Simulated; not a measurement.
## Run report: Ti4Cd4H, geometry relaxation (part 1 of 3)

The run: geometry relaxation of Ti4Cd4H (Pmm2, 9 atoms in the cell). Method and program: DFT PBE, scalar-relativistic, plane waves, PAW, no spin polarisation.

The structure derives from an entry of the Crystallography Open Database. It belongs to a series of runs on one base structure; here: 1 H put on empty site 1 of 2 host cells, relaxed. Figures and captions count atoms from 1; the log counts them from 0 in places.

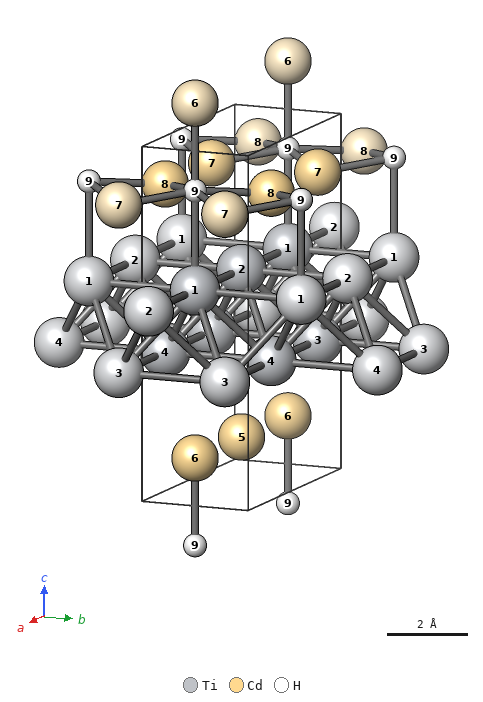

Figure 1. The structure as given in the input (ball-and-stick view of the cell of the calculation, seen slightly off an axis; neighbours outside the cell are drawn fainter; atoms are numbered from 1 in the order of the input).

Input
```yaml
crystal:
  lattice:
    - [5.8125077845, 0.0, 0.0]
    - [0.0, 2.9062538923, 0.0]
    - [0.0, 0.0, 9.0858366991]
  atoms:
    - { symbol: Ti, position: [0.0, 0.5, 0.6078313901] }
    - { symbol: Ti, position: [0.5, 0.5, 0.6078313901] }
    - { symbol: Ti, position: [0.25, 0.0, 0.3921686099] }
    - { symbol: Ti, position: [0.75, 0.0, 0.3921686099] }
    - { symbol: Cd, position: [0.5, 0.5, 0.135147674] }
    - { symbol: Cd, position: [0.0, 0.5, 0.135147674] }
    - { symbol: Cd, position: [0.25, 0.0, 0.864852326] }
    - { symbol: Cd, position: [0.75, 0.0, 0.864852326] }
    - { symbol: H, position: [0.0, 0.5, 0.8888888889] }
basis:
  ecutwfc: 420
kpoints:
  mp_grid: { grid: [4, 6, 2] }
hamiltonian:
  xc: pbe
scf:
  occupations: { method: gaussian, width: 0.1 }
output:
  forces: true
  stress: true
  eigenvalues: true
relax:
  adjacent_minimum: "off"
  f_tol: 0.0325
  max_steps: 70
  cell: { stress_tol: 0.24 }
```

Run as:
```bash
dft run input.yaml --threads 2 --pin off --max-ram 5120MiB --backend cpu --events-out ev --progress --plain --runs-dir out
```

Output
```
Engine: dft, aarch64-unknown-linux-gnu
Pseudopotentials: kind: paw
Pseudopotential: Ti, paw, valence charge 12, recommended cutoff 420 eV (normal), Ti.paw
Pseudopotential: Cd, paw, valence charge 20, recommended cutoff 420 eV (normal), Cd.paw
Pseudopotential: H, paw, valence charge 1, recommended cutoff 420 eV (normal), H.paw
Functional definition: PBE
  parameter kappa = 0.804
  parameter beta = 0.06672455060314922
  exchange = pbe_x(kappa = kappa, mu = beta*pi^2/3)
  correlation = pbe_c(beta = beta)
Crystal: 9 atoms, lattice volume = 153.484 Å³
Basis set: ecut = 420 eV, 2993 PW (Γ), exchange–correlation on 80×40×128 points (8 copies of the dense FFT grid, shifted against one another)
Bands: 78, of which v1, the nominal top of the filled ones, is band 65 counted from 1 (64 counted from 0)
Symmetry: 4 space group operations
Space group: Pmm2 (ITA 25), of the structure as read, at distance tolerance 5.4e-5 Å
k-points: 24 of 48
Non-local potential: Ti, projectors of the file, l = 0: 3, l = 1: 2, l = 2: 3, l = 3: 1
Non-local potential: Cd, projectors of the file, l = 0: 3, l = 1: 2, l = 2: 2, l = 3: 1
Non-local potential: H, projectors of the file, l = 0: 2, l = 1: 1
PAW form: soft (Blöchl's): semilocal exchange-correlation on the pseudo side does not see the compensation charge
PAW one-centre angular grid: Ti, 590 points (default); XC on 64 Gauss nodes
PAW one-centre angular grid: Cd, 590 points (default); XC on 64 Gauss nodes
PAW one-centre angular grid: H, 110 points (default); XC on 64 Gauss nodes
Initial density: superposition of atomic densities (neutral atoms: chi_scale 0, normalization atom), corrected by the library's trained network
Initial wavefunctions: pseudopotential atomic-orbital guess
Functional: x = pbe(κ = 0.804, μ = 0.2195149727645171), c = pbe(β = 0.06672455060314922)
SCF iter   1: F=—  HF=-43031.570387 eV  |F-HF|=—  |Δ(HF+E_count)|=         —  Δρ=4.83e-3  dr2=3.50e-2  ethr=1.77e-3  ⟨swp⟩=5.2  Hψ=5666  notcnv=0
preconditioner: auto → Kerker (q_TF=auto, 2.650 Å⁻¹)  [metal: Δε(μ)=0.027 eV  Ē_g=8.071 eV  σ=0.100 eV  W_gap=0.15  n_scr=52 (ndim 8)  ℏωp=24.2 eV  f_vac=0.000  D(μ)=6.72/eV (n_scr^D=62)]
SCF iter   2: F=—  HF=-43031.568478 eV  |F-HF|=—  |Δ(HF+E_count)|=   1.91e-3  Δρ=2.65e-3  dr2=1.16e-2  ethr=2.72e-5  ⟨swp⟩=2.0  Hψ=2331  notcnv=0  defer=1
SCF iter   3: F=—  HF=-43031.567173 eV  |F-HF|=—  |Δ(HF+E_count)|=   1.31e-3  Δρ=6.06e-4  dr2=9.95e-4  ethr=8.96e-6  ⟨swp⟩=2.0  Hψ=2039  notcnv=0  defer=1
SCF iter   4: F=—  HF=-43031.567072 eV  |F-HF|=—  |Δ(HF+E_count)|=   1.01e-4  Δρ=1.76e-4  dr2=8.55e-5  ethr=7.72e-7  ⟨swp⟩=2.0  Hψ=2568  notcnv=0  defer=1
SCF iter   5: F=—  HF=-43031.567026 eV  |F-HF|=—  |Δ(HF+E_count)|=   4.54e-5  Δρ=4.76e-5  dr2=4.13e-6  ethr=6.63e-8  ⟨swp⟩=2.0  Hψ=2513  notcnv=0  defer=1
SCF iter   6: F=—  HF=-43031.567026 eV  |F-HF|=—  |Δ(HF+E_count)|=   2.10e-7  Δρ=1.22e-5  dr2=5.00e-7  ethr=3.20e-9  ⟨swp⟩=2.6  Hψ=3211  notcnv=0  defer=1
SCF iter   7: F=-43031.567026 eV  HF=-43031.567026 eV  |F-HF|=6.04e-8  |Δ(HF+E_count)|=   5.53e-8  Δρ=3.60e-6  dr2=7.04e-8  ethr=7.75e-11  ⟨swp⟩=8.1  Hψ=6135  notcnv=0
SCF 1 converged in 7 iterations: F = -43031.567026 eV  dr2 = 7.04e-8
  greatest PAW one-centre occupation: 1.000 electrons in one spin orbital (limit 2), on the Cd atom at site 4 (counted from 0), in its partial waves of l = 0
relax step   1: F+E_penalty+E_count = -43031.56702604 eV  Δ(F+E_penalty+E_count) = +0.000e0 eV  max|allowed force component| = 9.780e-1 eV/Å  Δτ_max = 0.0000 Å  P = +2.742 GPa  Ω = 153.484 Å³  (7 SCF iters, dr2 threshold 1.00e-7 eV, accepted)
Crystal: 9 atoms, lattice volume = 160.008 Å³
Basis set: ecut = 420 eV, 3073 PW (Γ), exchange–correlation on 80×40×128 points (8 copies of the dense FFT grid, shifted against one another)
Initial density: handed on by an earlier stage of this run
Initial wavefunctions: those handed on with the density
iter 1 solved again at ethr=8.23e-4 eV; its pass at ethr=3.10e-3 eV (dr2=1.06e0 eV) is discarded
SCF iter   1: F=—  HF=-43031.682456 eV  |F-HF|=—  |Δ(HF+E_count)|=         —  Δρ=1.02e-2  dr2=1.07e0  ethr=8.23e-4  ⟨swp⟩=1.0  Hψ=8132  notcnv=0
preconditioner: auto → Kerker (q_TF=auto, 2.632 Å⁻¹)  [metal: Δε(μ)=0.027 eV  Ē_g=8.079 eV  σ=0.100 eV  W_gap=0.15  n_scr=52 (ndim 8)  ℏωp=23.7 eV  f_vac=0.000  D(μ)=6.51/eV (n_scr^D=52)]
SCF iter   2: F=—  HF=-43031.621660 eV  |F-HF|=—  |Δ(HF+E_count)|=   6.08e-2  Δρ=5.89e-3  dr2=4.79e-1  ethr=8.23e-4  ⟨swp⟩=2.0  Hψ=2009  notcnv=0
SCF iter   3: F=—  HF=-43031.573624 eV  |F-HF|=—  |Δ(HF+E_count)|=   4.80e-2  Δρ=1.24e-3  dr2=1.52e-2  ethr=3.72e-4  ⟨swp⟩=2.1  Hψ=2442  notcnv=0  defer=2
SCF iter   4: F=—  HF=-43031.572281 eV  |F-HF|=—  |Δ(HF+E_count)|=   1.34e-3  Δρ=5.03e-4  dr2=7.60e-4  ethr=1.18e-5  ⟨swp⟩=1.3  Hψ=2167  notcnv=0  defer=6
SCF iter   5: F=—  HF=-43031.572442 eV  |F-HF|=—  |Δ(HF+E_count)|=   1.61e-4  Δρ=1.83e-4  dr2=1.26e-4  ethr=5.89e-7  ⟨swp⟩=2.0  Hψ=2555  notcnv=0  defer=6
SCF iter   6: F=—  HF=-43031.572431 eV  |F-HF|=—  |Δ(HF+E_count)|=   1.15e-5  Δρ=5.61e-5  dr2=1.13e-5  ethr=9.73e-8  ⟨swp⟩=2.8  Hψ=3140  notcnv=0  defer=6
SCF iter   7: F=—  HF=-43031.572429 eV  |F-HF|=—  |Δ(HF+E_count)|=   1.75e-6  Δρ=2.11e-5  dr2=9.99e-7  ethr=8.75e-9  ⟨swp⟩=2.0  Hψ=2551  notcnv=0  defer=6
SCF iter   8: F=-43031.572429 eV  HF=-43031.572429 eV  |F-HF|=8.83e-8  |Δ(HF+E_count)|=   1.67e-7  Δρ=5.42e-6  dr2=1.21e-7  ethr=6.98e-10  ⟨swp⟩=9.5  Hψ=6716  notcnv=0
SCF 2 converged in 8 iterations: F = -43031.572429 eV  dr2 = 1.21e-7
  greatest PAW one-centre occupation: 1.000 electrons in one spin orbital (limit 2), on the Cd atom at site 5 (counted from 0), in its partial waves of l = 0
relax step   2: F+E_penalty+E_count = -43031.57242880 eV  Δ(F+E_penalty+E_count) = -5.403e-3 eV  max|allowed force component| = 1.278e0 eV/Å  Δτ_max = 0.1912 Å  P = -0.520 GPa  Ω = 160.008 Å³  energy of the carried Pulay correction = -2.257e-3 eV  (8 SCF iters, dr2 threshold 9.00e-7 eV, accepted)
Crystal: 9 atoms, lattice volume = 158.287 Å³
Basis set: ecut = 420 eV, 3041 PW (Γ), exchange–correlation on 80×40×128 points (8 copies of the dense FFT grid, shifted against one another)
iter 1 solved again at ethr=1.66e-4 eV; its pass at ethr=3.10e-3 eV (dr2=2.14e-1 eV) is discarded
SCF iter   1: F=—  HF=-43031.773228 eV  |F-HF|=—  |Δ(HF+E_count)|=         —  Δρ=5.50e-3  dr2=2.11e-1  ethr=1.66e-4  ⟨swp⟩=1.0  Hψ=7740  notcnv=0
preconditioner: auto → Kerker (q_TF=auto, 2.637 Å⁻¹)  [metal: Δε(μ)=0.011 eV  Ē_g=7.879 eV  σ=0.100 eV  W_gap=0.06  n_scr=52 (ndim 8)  ℏωp=23.8 eV  f_vac=0.000  D(μ)=7.24/eV (n_scr^D=62)]
SCF iter   2: F=—  HF=-43031.762938 eV  |F-HF|=—  |Δ(HF+E_count)|=   1.03e-2  Δρ=3.16e-3  dr2=8.72e-2  ethr=1.64e-4  ⟨swp⟩=1.0  Hψ=1872  notcnv=0
SCF iter   3: F=—  HF=-43031.755034 eV  |F-HF|=—  |Δ(HF+E_count)|=   7.90e-3  Δρ=5.66e-4  dr2=2.74e-3  ethr=6.76e-5  ⟨swp⟩=2.0  Hψ=1968  notcnv=0
SCF iter   4: F=—  HF=-43031.754750 eV  |F-HF|=—  |Δ(HF+E_count)|=   2.84e-4  Δρ=2.18e-4  dr2=1.36e-4  ethr=2.13e-6  ⟨swp⟩=2.0  Hψ=2082  notcnv=0
SCF iter   5: F=—  HF=-43031.754918 eV  |F-HF|=—  |Δ(HF+E_count)|=   1.69e-4  Δρ=7.09e-5  dr2=2.62e-5  ethr=1.06e-7  ⟨swp⟩=2.0  Hψ=3086  notcnv=0
SCF iter   6: F=—  HF=-43031.754915 eV  |F-HF|=—  |Δ(HF+E_count)|=   2.96e-6  Δρ=2.49e-5  dr2=2.37e-6  ethr=2.03e-8  ⟨swp⟩=2.0  Hψ=2154  notcnv=0
SCF iter   7: F=-43031.754915 eV  HF=-43031.754915 eV  |F-HF|=1.44e-7  |Δ(HF+E_count)|=   3.56e-7  Δρ=8.69e-6  dr2=2.14e-7  ethr=6.98e-10  ⟨swp⟩=6.5  Hψ=6341  notcnv=0
SCF 3 converged in 7 iterations: F = -43031.754915 eV  dr2 = 2.14e-7
relax step   3: F+E_penalty+E_count = -43031.75491478 eV  Δ(F+E_penalty+E_count) = -1.825e-1 eV  max|allowed force component| = 2.689e-1 eV/Å  Δτ_max = 0.0975 Å  P = -0.292 GPa  Ω = 158.287 Å³  energy of the carried Pulay correction = -1.671e-3 eV  (7 SCF iters, dr2 threshold 9.00e-7 eV, accepted)
Crystal: 9 atoms, lattice volume = 156.869 Å³
Basis set: ecut = 420 eV, 3031 PW (Γ), exchange–correlation on 80×40×128 points (8 copies of the dense FFT grid, shifted against one another)
iter 1 solved again at ethr=2.96e-4 eV; its pass at ethr=3.10e-3 eV (dr2=3.81e-1 eV) is discarded
SCF iter   1: F=—  HF=-43031.840420 eV  |F-HF|=—  |Δ(HF+E_count)|=         —  Δρ=7.91e-3  dr2=3.90e-1  ethr=2.96e-4  ⟨swp⟩=1.0  Hψ=7818  notcnv=0
preconditioner: auto → Kerker (q_TF=auto, 2.641 Å⁻¹)  [metal: Δε(μ)=0.025 eV  Ē_g=7.911 eV  σ=0.100 eV  W_gap=0.14  n_scr=52 (ndim 8)  ℏωp=23.9 eV  f_vac=0.000  D(μ)=6.74/eV (n_scr^D=60)]
SCF iter   2: F=—  HF=-43031.824509 eV  |F-HF|=—  |Δ(HF+E_count)|=   1.59e-2  Δρ=4.40e-3  dr2=1.41e-1  ethr=2.96e-4  ⟨swp⟩=1.0  Hψ=1872  notcnv=0
SCF iter   3: F=—  HF=-43031.814227 eV  |F-HF|=—  |Δ(HF+E_count)|=   1.03e-2  Δρ=7.24e-4  dr2=2.70e-3  ethr=1.09e-4  ⟨swp⟩=1.5  Hψ=1908  notcnv=0
SCF iter   4: F=—  HF=-43031.813892 eV  |F-HF|=—  |Δ(HF+E_count)|=   3.36e-4  Δρ=3.12e-4  dr2=2.99e-4  ethr=2.09e-6  ⟨swp⟩=2.0  Hψ=2233  notcnv=0
SCF iter   5: F=—  HF=-43031.814064 eV  |F-HF|=—  |Δ(HF+E_count)|=   1.73e-4  Δρ=9.02e-5  dr2=4.00e-5  ethr=2.32e-7  ⟨swp⟩=2.0  Hψ=2691  notcnv=0
SCF iter   6: F=—  HF=-43031.814059 eV  |F-HF|=—  |Δ(HF+E_count)|=   4.78e-6  Δρ=2.80e-5  dr2=3.75e-6  ethr=3.10e-8  ⟨swp⟩=2.0  Hψ=2133  notcnv=0
SCF iter   7: F=-43031.814059 eV  HF=-43031.814059 eV  |F-HF|=1.56e-7  |Δ(HF+E_count)|=   4.75e-7  Δρ=9.67e-6  dr2=2.56e-7  ethr=6.98e-10  ⟨swp⟩=7.6  Hψ=6715  notcnv=0
the search or the solves at the SCF's close seem to have found levels that the self-consistency loop had missed (the run counts 2). By its estimate they hold under 1e-12 electrons; where the run keeps them, the occupations were computed again with them
SCF 4 converged in 7 iterations: F = -43031.814059 eV  dr2 = 2.56e-7
relax step   4: F+E_penalty+E_count = -43031.81405865 eV  Δ(F+E_penalty+E_count) = -5.914e-2 eV  max|allowed force component| = 4.291e-1 eV/Å  Δτ_max = 0.1538 Å  P = +0.285 GPa  Ω = 156.869 Å³  energy of the carried Pulay correction = -1.183e-3 eV  (7 SCF iters, dr2 threshold 9.00e-7 eV, accepted)
Crystal: 9 atoms, lattice volume = 156.906 Å³
iter 1 solved again at ethr=3.08e-4 eV; its pass at ethr=3.10e-3 eV (dr2=3.97e-1 eV) is discarded
SCF iter   1: F=—  HF=-43031.922858 eV  |F-HF|=—  |Δ(HF+E_count)|=         —  Δρ=9.33e-3  dr2=4.28e-1  ethr=3.08e-4  ⟨swp⟩=1.0  Hψ=6527  notcnv=0
preconditioner: auto → Kerker (q_TF=auto, 2.641 Å⁻¹)  [metal: Δε(μ)=0.013 eV  Ē_g=7.947 eV  σ=0.100 eV  W_gap=0.07  n_scr=52 (ndim 8)  ℏωp=23.9 eV  f_vac=0.000  D(μ)=6.54/eV (n_scr^D=52)]
SCF iter   2: F=—  HF=-43031.901223 eV  |F-HF|=—  |Δ(HF+E_count)|=   2.16e-2  Δρ=5.29e-3  dr2=1.52e-1  ethr=3.08e-4  ⟨swp⟩=1.0  Hψ=1872  notcnv=0
SCF iter   3: F=—  HF=-43031.888076 eV  |F-HF|=—  |Δ(HF+E_count)|=   1.31e-2  Δρ=7.56e-4  dr2=1.23e-3  ethr=1.18e-4  ⟨swp⟩=2.0  Hψ=2027  notcnv=0
SCF iter   4: F=—  HF=-43031.888046 eV  |F-HF|=—  |Δ(HF+E_count)|=   3.07e-5  Δρ=1.71e-4  dr2=1.05e-4  ethr=9.51e-7  ⟨swp⟩=2.2  Hψ=2730  notcnv=0  defer=1
SCF iter   5: F=—  HF=-43031.888290 eV  |F-HF|=—  |Δ(HF+E_count)|=   2.44e-4  Δρ=4.94e-5  dr2=1.34e-5  ethr=8.16e-8  ⟨swp⟩=2.0  Hψ=2348  notcnv=0  defer=1
SCF iter   6: F=—  HF=-43031.888288 eV  |F-HF|=—  |Δ(HF+E_count)|=   1.66e-6  Δρ=2.02e-5  dr2=1.18e-6  ethr=1.04e-8  ⟨swp⟩=2.0  Hψ=2210  notcnv=0  defer=1
SCF iter   7: F=-43031.888288 eV  HF=-43031.888288 eV  |F-HF|=1.51e-7  |Δ(HF+E_count)|=   2.39e-7  Δρ=9.49e-6  dr2=1.79e-7  ethr=6.98e-10  ⟨swp⟩=7.2  Hψ=6427  notcnv=0
SCF 5 converged in 7 iterations: F = -43031.888288 eV  dr2 = 1.79e-7
relax step   5: F+E_penalty+E_count = -43031.88828758 eV  Δ(F+E_penalty+E_count) = -7.423e-2 eV  max|allowed force component| = 2.433e-1 eV/Å  Δτ_max = 0.1948 Å  P = +0.413 GPa  Ω = 156.906 Å³  energy of the carried Pulay correction = -1.196e-3 eV  (7 SCF iters, dr2 threshold 9.00e-7 eV, accepted)
Crystal: 9 atoms, lattice volume = 159.010 Å³
Basis set: ecut = 420 eV, 3065 PW (Γ), exchange–correlation on 80×40×128 points (8 copies of the dense FFT grid, shifted against one another)
iter 1 solved again at ethr=2.88e-4 eV; its pass at ethr=3.10e-3 eV (dr2=3.72e-1 eV) is discarded
```

Time and hardware: the PBE cell relaxation behind this (9 atoms in its input) took 2.1 min (wall time) on 2 threads of Arm Neoverse V2, with a peak memory of 0.56 GiB. The machine was shared, so the time is rough. The program was a development build.
